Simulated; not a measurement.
# SnSeS: absorption of a single sheet

A sheet of SnSeS, a = 3.785 Å in the plane. Its cell was built from a single layer of TiSeS, with all Ti replaced by Sn. The run used PBE, from independent transitions between the bands, on a mesh of 18 × 18 × 1 k-points, with Gaussian lines of 0.17 eV full width. The curve is for a free sheet in a vacuum, with light falling on it at a right angle.

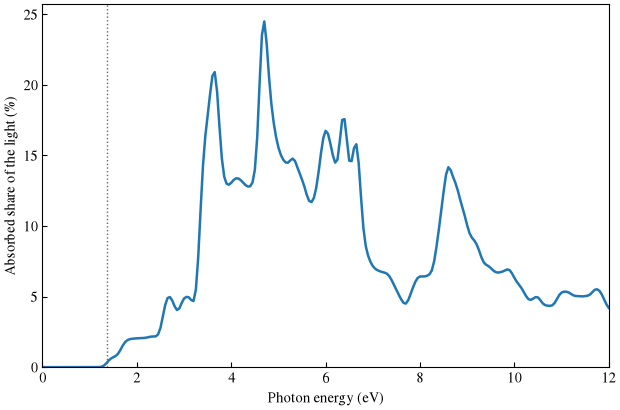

The dotted line marks the smallest vertical gap on the mesh, 1.37 eV. In the range drawn absorption is strongest at 4.7 eV, where the sheet takes up 24.5 % of the light. The first maximum lies at 2.7 eV with 5.0 %. At 2 eV it absorbs 2.0 %.

The attraction between electron and hole, which binds excitons especially strongly in sheets, is left out. Local fields are left out too. The smallest gap of all, 1.06 eV on the mesh, is indirect; the weak absorption that sets in there needs phonons and is missing here. PBE as a rule gives too small a gap, which the missing attraction, strong in sheets, offsets in part. Spin–orbit coupling, sizeable for Sn, isn't included. Whether the sheet is stable in this form isn't tested.

Values given without a source come from calculations.

Cost of the run (SCF and optical response, PBE, SnSeS, 3 atoms, k-mesh 7×7×1, cutoff 420 eV, dense mesh 18×18×1): 86 s of wall time on 4 threads of Arm Neoverse V2, shared host.
